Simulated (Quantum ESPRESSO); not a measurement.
# Bands by layer and vacuum level of bilayer MgCl2, part 3 of 5

Wanted: the bands by layer, the work function or ionisation potential, and valence spectra of bilayer MgCl2.

Quantum ESPRESSO 7.5; DFT, PBEsol, plane waves, ultrasoft GBRV pseudopotentials, scalar-relativistic.

So far, gap on the k-mesh (eV): step 2 (the crystal that the slab is cut from) 4.77.

### 4. Self-consistent run

The self-consistent run comes first.

Input file scf.in:

```
&control
  calculation = 'scf'
  prefix = 'pes'
  outdir = './tmp'
  pseudo_dir = './pp'
  tprnfor = .true.
/
&system
  ibrav = 0
  nat = 6
  ntyp = 2
  ecutwfc = 40.0
  ecutrho = 200.0
  occupations = 'smearing'
  nbnd = 35
  smearing = 'fd'
  degauss = 0.00147
/
&electrons
  conv_thr = 3.6e-08
  mixing_beta = 0.3
  electron_maxstep = 120
  mixing_mode = 'local-TF'
/
ATOMIC_SPECIES
Cl 35.4500 cl_pbesol_v1.4.uspp.F.UPF
Mg 24.3050 mg_pbesol_v1.4.uspp.F.UPF
CELL_PARAMETERS angstrom
 3.933483200 0.000000000 0.000000000
 0.000000000 3.933483200 0.000000000
 0.000000000 0.000000000 23.326279140
ATOMIC_POSITIONS crystal
Cl 0.000000000 0.500000000 0.660904870
Mg 0.500000000 0.500000000 0.605099680
Cl 0.500000000 0.000000000 0.549782470
Cl 0.000000000 0.500000000 0.450217530
Mg 0.500000000 0.500000000 0.394900310
Cl 0.500000000 0.000000000 0.339095130
K_POINTS automatic
8 8 1 0 0 0
```

Run with:

```sh
> OMP_NUM_THREADS=1 mpirun -n 4 pw.x -nk 4 -in scf.in > scf.out
```

The program printed:

```text
[banner, memory and clock lines left out]
Program PWSCF v.7.5 starts

          URL

     Message from routine setup:
     using ibrav=0 with symmetry is DISCOURAGED, use correct ibrav instead

     G-vector sticks info

     bravais-lattice index     =            0
     lattice parameter (alat)  =       7.4332  a.u.
     unit-cell volume          =    2435.5479 (a.u.)^3
     number of atoms/cell      =            6
     number of atomic types    =            2
     number of electrons       =        48.00
     number of Kohn-Sham states=           35
     kinetic-energy cutoff     =      40.0000  Ry
     charge density cutoff     =     200.0000  Ry
     scf convergence threshold =      3.6E-08
     mixing beta               =       0.3000
     number of iterations used =            8  local-TF  mixing
     Exchange-correlation= SLA  PW   PSX  PSC
                           (   1   4  10   8   0   0   0)

     celldm(1)=   7.433206  celldm(2)=   0.000000  celldm(3)=   0.000000
     celldm(4)=   0.000000  celldm(5)=   0.000000  celldm(6)=   0.000000

     crystal axes: (cart. coord. in units of alat)
               a(1) = (   1.000000   0.000000   0.000000 )
               a(2) = (   0.000000   1.000000   0.000000 )
               a(3) = (   0.000000   0.000000   5.930184 )

     reciprocal axes: (cart. coord. in units 2 pi/alat)
               b(1) = (  1.000000  0.000000  0.000000 )
               b(2) = (  0.000000  1.000000  0.000000 )
               b(3) = (  0.000000  0.000000  0.168629 )

     PseudoPot. # 1 for Cl read from file:
     ./pp/cl_pbesol_v1.4.uspp.F.UPF
     Pseudo is Ultrasoft + core correction, Zval =  7.0
     Generated by new atomic code, or converted to UPF format
     Using radial grid of  909 points,  6 beta functions with:
                l(1) =   0
                l(2) =   0
                l(3) =   1
                l(4) =   1
                l(5) =   2
                l(6) =   2
     Q(r) pseudized with  8 coefficients,  rinner =    1.300   1.300   1.300
                                                       1.300   1.300

     PseudoPot. # 2 for Mg read from file:
     ./pp/mg_pbesol_v1.4.uspp.F.UPF
     Pseudo is Ultrasoft, Zval = 10.0
     Generated by new atomic code, or converted to UPF format
     Using radial grid of  821 points,  7 beta functions with:
                l(1) =   0
                l(2) =   0
                l(3) =   0
                l(4) =   1
                l(5) =   1
                l(6) =   2
                l(7) =   2
     Q(r) pseudized with  8 coefficients,  rinner =    1.200   1.200   1.200
                                                       1.200   1.200

     atomic species   valence    mass     pseudopotential
     Cl                7.00    35.45000     Cl( 1.00)
     Mg               10.00    24.30500     Mg( 1.00)

      8 Sym. Ops. (no inversion) found

   Cartesian axes

     site n.     atom                  positions (alat units)
         1        Cl     tau(   1) = (   0.0000000   0.5000000   3.9192875  )
         2        Mg     tau(   2) = (   0.5000000   0.5000000   3.5883524  )
         3        Cl     tau(   3) = (   0.5000000   0.0000000   3.2603112  )
         4        Cl     tau(   4) = (   0.0000000   0.5000000   2.6698728  )
         5        Mg     tau(   5) = (   0.5000000   0.5000000   2.3418315  )
         6        Cl     tau(   6) = (   0.5000000   0.0000000   2.0108965  )

     number of k points=    15  Fermi-Dirac smearing, width (Ry)=  0.0015
                       cart. coord. in units 2pi/alat
        k(    1) = (   0.0000000   0.0000000   0.0000000), wk =   0.0312500
        k(    2) = (   0.0000000   0.1250000   0.0000000), wk =   0.1250000
        k(    3) = (   0.0000000   0.2500000   0.0000000), wk =   0.1250000
        k(    4) = (   0.0000000   0.3750000   0.0000000), wk =   0.1250000
        k(    5) = (   0.0000000  -0.5000000   0.0000000), wk =   0.0625000
        k(    6) = (   0.1250000   0.1250000   0.0000000), wk =   0.1250000
        k(    7) = (   0.1250000   0.2500000   0.0000000), wk =   0.2500000
        k(    8) = (   0.1250000   0.3750000   0.0000000), wk =   0.2500000
        k(    9) = (   0.1250000  -0.5000000   0.0000000), wk =   0.1250000
        k(   10) = (   0.2500000   0.2500000   0.0000000), wk =   0.1250000
        k(   11) = (   0.2500000   0.3750000   0.0000000), wk =   0.2500000
        k(   12) = (   0.2500000  -0.5000000   0.0000000), wk =   0.1250000
        k(   13) = (   0.3750000   0.3750000   0.0000000), wk =   0.1250000
        k(   14) = (   0.3750000  -0.5000000   0.0000000), wk =   0.1250000
        k(   15) = (  -0.5000000  -0.5000000   0.0000000), wk =   0.0312500

     Dense  grid:   116283 G-vectors     FFT dimensions: (  36,  36, 200)

     Smooth grid:    83057 G-vectors     FFT dimensions: (  30,  30, 180)

     Initial potential from superposition of free atoms

     starting charge      47.3995, renormalised to      48.0000

     negative rho (up, down):  6.473E-02 0.000E+00
     Starting wfcs are   26 randomized atomic wfcs +    9 random wfcs

     per-process dynamical memory:    99.8 Mb

     Self-consistent Calculation

     iteration #  1     ecut=    40.00 Ry     beta= 0.30
     Davidson diagonalization with overlap
     ethr =  1.00E-02,  avg # of iterations =  8.3

     Threshold (ethr) on eigenvalues was too large:
     Diagonalizing with lowered threshold

     Davidson diagonalization with overlap
     ethr =  4.43E-04,  avg # of iterations =  3.9

     negative rho (up, down):  6.523E-02 0.000E+00

     total energy              =    -383.87008574 Ry
     estimated scf accuracy    <       0.21183288 Ry

     iteration #  2     ecut=    40.00 Ry     beta= 0.30
     Davidson diagonalization with overlap
     ethr =  4.41E-04,  avg # of iterations =  1.0

     negative rho (up, down):  6.625E-02 0.000E+00

     total energy              =    -383.79655291 Ry
     estimated scf accuracy    <       0.13897813 Ry

     iteration #  3     ecut=    40.00 Ry     beta= 0.30
     Davidson diagonalization with overlap
     ethr =  2.90E-04,  avg # of iterations =  4.1

     negative rho (up, down):  6.402E-02 0.000E+00

     total energy              =    -383.81724545 Ry
     estimated scf accuracy    <       0.01154284 Ry

     iteration #  4     ecut=    40.00 Ry     beta= 0.30
     Davidson diagonalization with overlap
     ethr =  2.40E-05,  avg # of iterations =  6.7

     negative rho (up, down):  5.870E-02 0.000E+00

     total energy              =    -383.81350062 Ry
     estimated scf accuracy    <       0.00685647 Ry

     iteration #  5     ecut=    40.00 Ry     beta= 0.30
     Davidson diagonalization with overlap
     ethr =  1.43E-05,  avg # of iterations =  4.7

     negative rho (up, down):  5.948E-02 0.000E+00

     total energy              =    -383.81425582 Ry
     estimated scf accuracy    <       0.00032102 Ry

     iteration #  6     ecut=    40.00 Ry     beta= 0.30
     Davidson diagonalization with overlap
     ethr =  6.69E-07,  avg # of iterations =  7.1

     negative rho (up, down):  6.291E-02 0.000E+00

     total energy              =    -383.81431845 Ry
     estimated scf accuracy    <       0.00016301 Ry

     iteration #  7     ecut=    40.00 Ry     beta= 0.30
     Davidson diagonalization with overlap
     ethr =  3.40E-07,  avg # of iterations =  3.8

     negative rho (up, down):  6.304E-02 0.000E+00

     total energy              =    -383.81433478 Ry
     estimated scf accuracy    <       0.00000973 Ry

     iteration #  8     ecut=    40.00 Ry     beta= 0.30
     Davidson diagonalization with overlap
     ethr =  2.03E-08,  avg # of iterations =  4.0

     negative rho (up, down):  6.162E-02 0.000E+00

     total energy              =    -383.81433349 Ry
     estimated scf accuracy    <       0.00000454 Ry

     iteration #  9     ecut=    40.00 Ry     beta= 0.30
     Davidson diagonalization with overlap
     ethr =  9.45E-09,  avg # of iterations =  2.8

     negative rho (up, down):  6.159E-02 0.000E+00

     total energy              =    -383.81433324 Ry
     estimated scf accuracy    <       0.00000153 Ry

     iteration # 10     ecut=    40.00 Ry     beta= 0.30
     Davidson diagonalization with overlap
     ethr =  3.19E-09,  avg # of iterations =  1.1

     negative rho (up, down):  6.155E-02 0.000E+00

     total energy              =    -383.81432926 Ry
     estimated scf accuracy    <       0.00000123 Ry

     iteration # 11     ecut=    40.00 Ry     beta= 0.30
     Davidson diagonalization with overlap
     ethr =  2.57E-09,  avg # of iterations =  6.4

     negative rho (up, down):  6.145E-02 0.000E+00

     total energy              =    -383.81432903 Ry
     estimated scf accuracy    <       0.00000027 Ry

     iteration # 12     ecut=    40.00 Ry     beta= 0.30
     Davidson diagonalization with overlap
     ethr =  5.57E-10,  avg # of iterations =  1.2

     negative rho (up, down):  6.129E-02 0.000E+00

     total energy              =    -383.81432871 Ry
     estimated scf accuracy    <       0.00000018 Ry

     iteration # 13     ecut=    40.00 Ry     beta= 0.30
     Davidson diagonalization with overlap
     ethr =  3.69E-10,  avg # of iterations =  2.0

     negative rho (up, down):  6.127E-02 0.000E+00

     total energy              =    -383.81432878 Ry
     estimated scf accuracy    <       0.00000006 Ry

     iteration # 14     ecut=    40.00 Ry     beta= 0.30
     Davidson diagonalization with overlap
     ethr =  1.17E-10,  avg # of iterations =  1.0

     negative rho (up, down):  6.130E-02 0.000E+00

     total energy              =    -383.81432887 Ry
     estimated scf accuracy    <       0.00000004 Ry

     iteration # 15     ecut=    40.00 Ry     beta= 0.30
     Davidson diagonalization with overlap
     ethr =  8.72E-11,  avg # of iterations =  2.0

     negative rho (up, down):  6.131E-02 0.000E+00

     End of self-consistent calculation

          k = 0.0000 0.0000 0.0000 ( 10465 PWs)   bands (ev):

   -77.3466 -77.3466 -44.3282 -44.3281 -44.3023 -44.3023 -44.2998 -44.2998
   -17.4547 -17.2634 -16.9966 -16.8546  -6.3341  -6.0387  -5.7545  -5.7545
    -5.6051  -5.6050  -5.2348  -4.6794  -4.4616  -4.4616  -4.3414  -4.3414
     0.7228   1.4729   2.1134   2.2981   3.4389   3.6679   4.0756   4.4335
     4.8009   5.5645   6.0830

          k = 0.0000 0.1250 0.0000 ( 10461 PWs)   bands (ev):

   -77.3466 -77.3466 -44.3281 -44.3281 -44.3026 -44.3023 -44.3001 -44.2998
   -17.4178 -17.2367 -16.9879 -16.8594  -6.3447  -6.2585  -5.8553  -5.7364
    -5.7260  -5.5858  -5.1855  -4.7921  -4.4759  -4.4445  -4.4294  -4.3408
     1.0485   1.6937   2.3242   2.5487   3.5854   3.7989   4.2701   4.5577
     4.9152   5.6133   5.9735

          k = 0.0000 0.2500 0.0000 ( 10445 PWs)   bands (ev):

   -77.3465 -77.3465 -44.3280 -44.3280 -44.3034 -44.3023 -44.3008 -44.2998
   -17.3179 -17.1677 -16.9703 -16.8805  -6.7597  -6.5127  -6.0359  -5.8424
    -5.6547  -5.5378  -5.1397  -5.0622  -4.6442  -4.4329  -4.4054  -4.3396
     1.7535   2.0579   2.8789   3.2284   4.0092   4.1585   4.6471   4.7457
     5.0974   5.6975   5.9216

          k = 0.0000 0.3750 0.0000 ( 10381 PWs)   bands (ev):

   -77.3465 -77.3465 -44.3279 -44.3279 -44.3041 -44.3023 -44.3015 -44.2997
   -17.1859 -17.0870 -16.9653 -16.9296  -7.1611  -6.8457  -6.2243  -5.7941
    -5.5804  -5.4862  -5.2803  -5.0538  -4.8000  -4.4512  -4.3793  -4.3291
     2.2252   2.4518   3.6480   3.8810   4.3337   4.6171   4.7765   4.9577
     5.3854   5.4593   5.8870

          k = 0.0000-0.5000 0.0000 ( 10346 PWs)   bands (ev):

[...]
5.2838   5.7818   5.8843

          k = 0.1250 0.1250 0.0000 ( 10459 PWs)   bands (ev):

[...]
5.0199   5.6379   5.6671

          k = 0.1250 0.2500 0.0000 ( 10411 PWs)   bands (ev):

[...]
5.1556   5.3388   5.6702

          k = 0.1250 0.3750 0.0000 ( 10413 PWs)   bands (ev):

[...]
5.3086   5.4253   5.6971

          k = 0.1250-0.5000 0.0000 ( 10356 PWs)   bands (ev):

[...]
5.5586   5.6758   5.7144

          k = 0.2500 0.2500 0.0000 ( 10437 PWs)   bands (ev):

[...]
5.0510   5.4161   5.5580

          k = 0.2500 0.3750 0.0000 ( 10416 PWs)   bands (ev):

[...]
5.3723   5.5919   5.6366

          k = 0.2500-0.5000 0.0000 ( 10372 PWs)   bands (ev):

[...]
5.5710   5.6590   5.9670

          k = 0.3750 0.3750 0.0000 ( 10382 PWs)   bands (ev):

[...]
5.5439   5.9207   6.0419

          k = 0.3750-0.5000 0.0000 ( 10348 PWs)   bands (ev):

   -77.3465 -77.3465 -44.3277 -44.3277 -44.3043 -44.3040 -44.3017 -44.3014
   -16.9654 -16.9561 -16.8928 -16.8838  -7.3481  -7.0544  -6.2881  -5.9093
    -5.8646  -5.6967  -5.3024  -5.2258  -5.1949  -5.1820  -4.8043  -4.4777
     2.5819   2.6095   3.2906   3.3582   4.0186   4.3138   5.2496   5.5352
     5.9623   6.3910   6.6933

          k =-0.5000-0.5000 0.0000 ( 10372 PWs)   bands (ev):

   -77.3465 -77.3465 -44.3277 -44.3276 -44.3043 -44.3043 -44.3017 -44.3017
   -16.9429 -16.9429 -16.8709 -16.8708  -7.4376  -7.0842  -6.2951  -5.8935
    -5.8849  -5.5037  -5.4018  -5.4018  -5.1900  -5.1900  -4.9299  -4.4978
     2.3923   2.3923   3.1986   3.1986   3.8414   4.4107   5.1179   5.6229
     6.3484   7.0242   7.3038

     the Fermi energy is    -3.1275 ev

!    total energy              =    -383.81432887 Ry
     estimated scf accuracy    <          7.9E-09 Ry
     smearing contrib. (-TS)   =       0.00000000 Ry
     internal energy E=F+TS    =    -383.81432887 Ry

     The total energy is F=E-TS. E is the sum of the following terms:
     one-electron contribution =   -1664.40354653 Ry
     hartree contribution      =     828.91121619 Ry
     xc contribution           =     -70.78520437 Ry
     ewald contribution        =     522.46320584 Ry

     convergence has been achieved in  15 iterations

     negative rho (up, down):  6.131E-02 0.000E+00

     Forces acting on atoms (cartesian axes, Ry/au):

     atom    1 type  1   force =     0.00000000    0.00000000    0.00128411
     atom    2 type  2   force =     0.00000000    0.00000000    0.00143722
     atom    3 type  1   force =     0.00000000    0.00000000    0.00048897
     atom    4 type  1   force =     0.00000000    0.00000000   -0.00048897
     atom    5 type  2   force =     0.00000000    0.00000000   -0.00143722
     atom    6 type  1   force =     0.00000000    0.00000000   -0.00128411

     Total force =     0.002812     Total SCF correction =     0.000308
     SCF correction compared to forces is large: reduce conv_thr to get better values

     XML data file, charge density, pseudopotentials, collected wavefunctions

                                        0.00s GPU  (     312 calls)
```

Wall time 46 s (4 MPI ranks of Arm Neoverse V2, shared host).

This step gave:

```yaml
free_energy: -5222.0600 eV
fermi_energy: -3.127 eV
```

### 5. Planar potential and vacuum level

pp.x writes the bare plus Hartree potential and average.x takes its planar mean, whose flat part in the vacuum is the vacuum level.

Input file pp.in:

```
&inputpp
  prefix = 'pes'
  outdir = './tmp'
  filplot = 'v.dat'
  plot_num = 11
/
```

Input file average.in:

```
1
v.dat
1.0
400
3
3.779
```

Run with:

```sh
> OMP_NUM_THREADS=1 pp.x -in pp.in > pp.out
> OMP_NUM_THREADS=1 average.x < average.in > average.out
```

The program printed:

```text
[banner, memory and clock lines left out]
Program POST-PROC v.7.5 starts

          URL

     ./tmp/pes.save/

     IMPORTANT: XC functional enforced from input :
     Exchange-correlation= PBESOL
                           (   1   4  10   8   0   0   0)
     Any further DFT definition will be discarded
     Please, verify this is what you really want

     G-vector sticks info

     negative rho (up, down):  6.131E-02 0.000E+00

     Calling punch_plot, plot_num =  11
     Writing data to file  v.dat
     Message from routine chdens:
     namelist plot not found or invalid, exiting
```

Wall time 2.2 s (1 MPI rank).

Numbers from this step:

* ionisation potential, upper face: 8.047 eV
* upper vacuum level less the lowest empty level (Kohn–Sham affinity): 3.007 eV
* ionisation potential, lower face: 8.047 eV

The planar mean, electrostatic potential oscillates, so the rows of the table below give means over windows of 2.5 Å about each position, cut where the curve ends. Its maxima inside the range that stand out by 2 % of the span (Å: eV): 8.6: 0.868, 9.8: 0.777, 11.7: 6.94, 13.5: 0.777, 14.7: 0.868. Its minima: 7.9: -4.91, 9.2: -1.86, 10.4: -4.90, 12.9: -4.90, 14.1: -1.86, 15.4: -4.91.

From the valence-band maximum. Planar mean, electrostatic potential against z; means over each step:

```tsv
z (Å)	planar mean, electrostatic potential (eV)
0.0	8.05
2.5	8.05
5.0	8.03
7.5	2.18
10.0	-0.843
12.5	1.64
15.0	-0.618
17.5	7.83
20.0	8.05
22.5	8.05
```

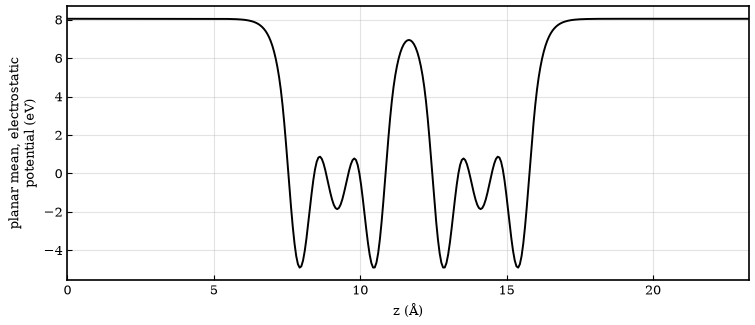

Planar mean, electrostatic potential, plotted against z.

(Part 3 of 5 ends here.)

[Logs are printed without paths, hosts, clocks, repeated set-up lines and the standing remarks that a program may print on its own settings, such as how far it seeks lower states.]

[Hosts, paths, dates, database ids (printed as entryN), source tags and the programs' standing remarks are cut or masked in the printed files.]

[Maps of the electrostatic potential energy from the unnamed code leave out the sawtooth potential of an applied field or a dipole correction, so their vacuum need not be flat; work functions include it.]
